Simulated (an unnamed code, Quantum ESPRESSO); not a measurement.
# The work function of Re(0001), 4 layers, one monolayer of S on hcp sites, level by level, part 4 of 6

How much energy does it take to lift an electron out of Re(0001), 4 layers, one monolayer of S on hcp sites, and how far do the settings matter?

Quantum ESPRESSO 7.5; plane-wave DFT, PBE, GBRV ultrasoft pseudopotentials; geometry and cross-check by the unnamed code with PAW datasets.

So far. Step 8 (Self-consistent run: open boundaries by the effective …): The upper level is 4.293 eV against 4.292 eV from the periodic run.

### 9. SCF with pw.x: vdW-DF-cx, GBRV ultrasoft

Next, another level on the same atoms.

Level of this step: plane-wave DFT, vdW-DF-cx, GBRV ultrasoft pseudopotentials made under PBE (Quantum ESPRESSO 7.5). input_dft overrides the functional of the files.

File gbrv-vdw-df-cx.in:

```
&control
  prefix = 'gbrv-vdw-df-cx'
  outdir = './out'
  pseudo_dir = './pseudo'
  calculation = 'scf'
  tprnfor = .true.
/
&system
  ibrav = 0
  nat = 5
  ntyp = 2
  ecutwfc = 40
  ecutrho = 200
  input_dft = 'vdw-df-cx'
  occupations = 'smearing'
  smearing = 'mv'
  degauss = 0.02
  assume_isolated = 'esm'
  esm_bc = 'bc1'
/
&electrons
  conv_thr = 1e-07
  mixing_beta = 0.4
  electron_maxstep = 120
  mixing_mode = 'local-TF'
/
ATOMIC_SPECIES
  Re  186.2070  re_pbe_v1.2.uspp.F.UPF
  S   32.0600  s_pbe_v1.4.uspp.F.UPF
CELL_PARAMETERS angstrom
  2.75999999997399 0.00000000000000 0.00000000000000
  1.37999999998699 2.39023011442253 0.00000000000000
  0.00000000000000 0.00000000000000 25.68610000000000
ATOMIC_POSITIONS crystal
  Re  0.666666666667 0.666666666667 -0.164187689441
  Re  -0.000000000000 -0.000000000000 -0.077420916741
  Re  0.666666666667 0.666666666667 0.010675037624
  Re  -0.000000000000 -0.000000000000 0.097858327398
  S   0.666666666667 0.666666666667 0.164187689441
K_POINTS automatic
  12 12 1 0 0 0
```

Launch:

```sh
> OMP_NUM_THREADS=1 mpirun -n 4 pw.x -nk 4 -in gbrv-vdw-df-cx.in > gbrv-vdw-df-cx.out
```

What it wrote:

```text
[banner, memory and clock lines left out]
Program PWSCF v.7.5 starts
[citation notice left out]

[...]
Message from routine setup:
[...]
bravais-lattice index     =            0
     lattice parameter (alat)  =       5.2156  a.u.
     unit-cell volume          =    1143.5195 (a.u.)^3
     number of atoms/cell      =            5
     number of atomic types    =            2
     number of electrons       =        66.00
     number of Kohn-Sham states=           40
     kinetic-energy cutoff     =      40.0000  Ry
     charge density cutoff     =     200.0000  Ry
     scf convergence threshold =      1.0E-07
     mixing beta               =       0.4000
     number of iterations used =            8  local-TF  mixing
     Exchange-correlation= VDW-DF-CX
                           (   1   4  27   0   1   0   0)

     Effective Screening Medium Method
     Boundary Conditions: Vacuum-Slab-Vacuum
     total charge in unit cell        =   0.0000
     grid points for fit at edges     =        4

[...]
PseudoPot. # 1 for Re read from file:
     ./pseudo/re_pbe_v1.2.uspp.F.UPF
     Pseudo is Ultrasoft + core correction, Zval = 15.0
     Generated by new atomic code, or converted to UPF format
     Using radial grid of  981 points,  8 beta functions with:
                l(1) =   0
                l(2) =   0
                l(3) =   1
                l(4) =   1
                l(5) =   2
                l(6) =   2
                l(7) =   3
                l(8) =   3
     Q(r) pseudized with  8 coefficients,  rinner =    1.150   1.150   1.150
                                                       1.150   1.150   1.150
                                                       1.150

     PseudoPot. # 2 for S  read from file:
     ./pseudo/s_pbe_v1.4.uspp.F.UPF
     Pseudo is Ultrasoft + core correction, Zval =  6.0
     Generated by new atomic code, or converted to UPF format
     Using radial grid of  907 points,  6 beta functions with:
                l(1) =   0
                l(2) =   0
                l(3) =   1
                l(4) =   1
                l(5) =   2
                l(6) =   2
     Q(r) pseudized with  8 coefficients,  rinner =    1.300   1.300   1.300
                                                       1.300   1.300

     atomic species   valence    mass     pseudopotential
     Re               15.00   186.20700     Re( 1.00)
     S                 6.00    32.06000     S ( 1.00)

      6 Sym. Ops. (no inversion) found

[...]
number of k points=    19  Marzari-Vanderbilt smearing, width (Ry)=  0.0200
[...]
Dense  grid:    54729 G-vectors     FFT dimensions: (  24,  24, 225)

     Smooth grid:    39195 G-vectors     FFT dimensions: (  24,  24, 200)

     Initial potential from superposition of free atoms

     starting charge      63.9998, renormalised to      66.0000

     negative rho (up, down):  5.206E-01 0.000E+00

     %%%%%%%%%%%%%%%%%%%%%%%%%%%%%%%%%%%%%%%%%%%%%%%%%%%%%%%%%%%%%%%%%%%%%%%%
     %                                                                      %
     % You are using vdW-DF, which was implemented by the Thonhauser group. %
     % possible and the two reviews that describe the various versions:     %
     %                                                                      %
     %                                                                      %
     % If you are calculating stress with vdW-DF, please also cite:         %
     %                                                                      %
     %                                                                      %
     %%%%%%%%%%%%%%%%%%%%%%%%%%%%%%%%%%%%%%%%%%%%%%%%%%%%%%%%%%%%%%%%%%%%%%%%

     %%%%%%%%%%%%%%%%%%%%%%%%%%%%%%%%%%%%%%%%%%%%%%%%%%%%%%%%%%%%%%%%%%%%%%%%
     %                                                                      %
     %  vdW-DF NEWS:                                                        %
     %                                                                      %
     %  * vdW-DF3 is now available. DOI: 10.1021/acs.jctc.0c00471           %
     %    use with input_dft = 'vdW-DF3-opt1' or 'vdW-DF3-opt2'             %
     %                                                                      %
     %  * Unscreened and range-separated hybrid vdW-DF-cx functionals       %
     %    DOI: 10.1063/1.4986522 and 10.1088/1361-648X/ac2ad2               %
     %    use with input_dft = 'vdW-DF-cx0'    and 'vdW-DF-ahcx'            %
     %  * Unscreened and range-separated hybrid vdW-DF2-b86r functionals    %
     %    DOI: 10.1063/1.4986522 and DOI: 10.1103/PhysRevX.12.041003        %
     %    use with input_dft = 'vdW-DF2-br0' and 'vdW-DF2-ahbr'             %
     %                                                                      %
     %%%%%%%%%%%%%%%%%%%%%%%%%%%%%%%%%%%%%%%%%%%%%%%%%%%%%%%%%%%%%%%%%%%%%%%%

     Starting wfcs are   56 randomized atomic wfcs

     Self-consistent Calculation

     iteration #  1     ecut=    40.00 Ry     beta= 0.40
     Davidson diagonalization with overlap
     c_bands:  3 eigenvalues not converged
     c_bands:  1 eigenvalues not converged
     c_bands:  1 eigenvalues not converged
     ethr =  1.00E-02,  avg # of iterations = 10.2

     negative rho (up, down):  5.535E-01 0.000E+00

     total energy              =    -785.64394962 Ry
     estimated scf accuracy    <     423.61482332 Ry

     iteration #  2     ecut=    40.00 Ry     beta= 0.40
[...]
negative rho (up, down):  5.804E-01 0.000E+00

[...]
total energy              =    -781.25670094 Ry
     estimated scf accuracy    <     136.02691450 Ry

     iteration #  3     ecut=    40.00 Ry     beta= 0.40
[...]
negative rho (up, down):  5.609E-01 0.000E+00

[...]
total energy              =    -785.68867400 Ry
     estimated scf accuracy    <      66.99737363 Ry

     iteration #  4     ecut=    40.00 Ry     beta= 0.40
[...]
negative rho (up, down):  7.921E-01 0.000E+00

[...]
total energy              =    -759.67429553 Ry
     estimated scf accuracy    <      75.89837432 Ry

     iteration #  5     ecut=    40.00 Ry     beta= 0.40
[...]
c_bands:  1 eigenvalues not converged
     c_bands:  4 eigenvalues not converged
     c_bands:  5 eigenvalues not converged
     c_bands:  3 eigenvalues not converged
     c_bands:  1 eigenvalues not converged
[...]
negative rho (up, down):  5.665E-01 0.000E+00

[...]
total energy              =    -758.34438085 Ry
     estimated scf accuracy    <    2131.14711059 Ry

     iteration #  6     ecut=    40.00 Ry     beta= 0.40
[...]
c_bands:  1 eigenvalues not converged
     c_bands:  5 eigenvalues not converged
     c_bands:  2 eigenvalues not converged
     c_bands:  3 eigenvalues not converged
[...]
negative rho (up, down):  5.490E-01 0.000E+00

[...]
total energy              =    -780.84453976 Ry
     estimated scf accuracy    <     529.39448717 Ry

[...]
iteration # 53     ecut=    40.00 Ry     beta= 0.40
[...]
negative rho (up, down):  5.401E-01 0.000E+00

[...]
total energy              =    -785.47145678 Ry
     estimated scf accuracy    <       0.00000146 Ry

     iteration # 54     ecut=    40.00 Ry     beta= 0.40
[...]
negative rho (up, down):  5.401E-01 0.000E+00

[...]
total energy              =    -785.47148859 Ry
     estimated scf accuracy    <       0.00000020 Ry

     iteration # 55     ecut=    40.00 Ry     beta= 0.40
[...]
negative rho (up, down):  5.401E-01 0.000E+00

[...]
total energy              =    -785.47149484 Ry
     estimated scf accuracy    <       0.00000037 Ry

     iteration # 56     ecut=    40.00 Ry     beta= 0.40
[...]
negative rho (up, down):  5.401E-01 0.000E+00

[...]
End of self-consistent calculation

          k = 0.0000 0.0000 0.0000 (  4813 PWs)   bands (ev):

   -85.1569 -84.7108 -84.6593 -84.6263 -47.3986 -47.0218 -46.6501 -46.6501
   -46.5889 -46.1963 -46.1533 -46.1533 -46.0701 -46.0701 -45.9977 -45.9977
   -21.7733 -14.2877 -13.4360 -12.1982 -11.4231  -8.7573  -7.6996  -7.6996
    -7.3342  -6.8226  -6.5928  -6.5928  -6.4830  -6.2896  -6.2896  -5.8349
    -5.8349  -5.1772  -5.1772  -4.6594  -3.7042  -3.7042  -2.4399  -2.4385

          k = 0.0000 0.0962 0.0000 (  4881 PWs)   bands (ev):

   -85.1517 -84.7047 -84.6544 -84.6226 -47.3817 -47.0085 -46.7258 -46.6659
   -46.5844 -46.2188 -46.2060 -46.1711 -46.1177 -46.0838 -46.0538 -46.0100
   -21.6272 -14.0169 -13.1775 -11.9425 -11.1392  -8.8446  -8.0626  -7.5240
    -7.4541  -7.0249  -6.8780  -6.5625  -6.4480  -6.3929  -6.0754  -5.8815
    -5.6702  -5.3847  -5.2766  -5.0288  -3.8280  -3.7580  -2.5038  -2.3611

[...]
the Fermi energy is    -4.8793 ev

!    total energy              =    -785.47148652 Ry
     estimated scf accuracy    <       0.00000003 Ry
     smearing contrib. (-TS)   =       0.00253693 Ry
     internal energy E=F+TS    =    -785.47402344 Ry

     The total energy is F=E-TS. E is the sum of the following terms:
     one-electron contribution =   14295.77998136 Ry
     hartree contribution      =   -7170.80588718 Ry
     xc contribution           =    -217.62930010 Ry
     ewald contribution        =   -7692.81881751 Ry

     convergence has been achieved in  56 iterations

     negative rho (up, down):  5.401E-01 0.000E+00

     Forces acting on atoms (cartesian axes, Ry/au):

     atom    1 type  1   force =     0.00000000    0.00000000    0.04361104
     atom    2 type  1   force =     0.00000000    0.00000000   -0.02877438
     atom    3 type  1   force =     0.00000000    0.00000000   -0.00161986
     atom    4 type  1   force =     0.00000000    0.00000000   -0.00504307
     atom    5 type  2   force =     0.00000000    0.00000000   -0.00868778

     Total force =     0.053230     Total SCF correction =     0.001481

[...]
```

This step gave:

| Quantity | Value |
| --- | --- |
| free energy | -10686.8840 eV |
| Fermi energy | -4.879 eV |
| vacuum line at the lower end of the cell, over the Fermi level | 5.330 eV |
| vacuum line at the upper end of the cell, over the Fermi level | 4.429 eV |

The potential energy, planar mean oscillates, so the rows of the table below give means over windows of 2.17 Å about each position, cut where the curve ends. Its maxima inside the range that stand out by 2 % of the span (Å: eV): -3.1: -1.96, -0.9: -1.76, 1.4: -2.12, 3.4: -7.38. Its minima: -4.1: -14.2, -2.2: -14.5, 0.5: -14.4, 2.7: -15.3, 4.2: -20.4.

Electrostatic potential energy of an electron; zero at the Fermi level. Potential energy, planar mean against z; means over each step:

```csv
z (Å),"potential energy, planar mean (eV)"
-11.70,5.33
-9.53,5.33
-7.36,5.24
-5.19,-3.80
-3.02,-9.48
-0.85,-9.20
1.32,-9.63
3.49,-14.1
5.66,1.35
7.83,4.42
10.00,4.43
12.16,4.43
```

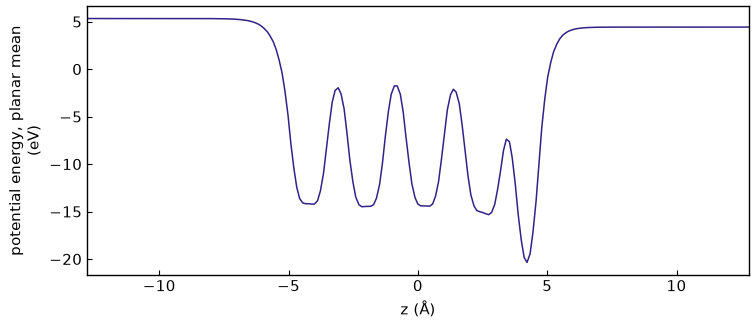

Potential energy, planar mean against z.

The upper face goes from 4.293 eV (PBE, GBRV) to 4.429 eV, a change of +0.136 eV.

[end of part 4 of 6]

[Logs are printed without paths, hosts, clocks, repeated set-up lines and the standing remarks that a program may print on its own settings, such as how far it seeks lower states.]

[Hosts, paths, dates, database ids (printed as entryN), source tags and the programs' standing remarks are cut or masked in the printed files.]

[Maps of the electrostatic potential energy from the unnamed code leave out the sawtooth potential of an applied field or a dipole correction, so their vacuum need not be flat; planar profiles and work functions include it.]
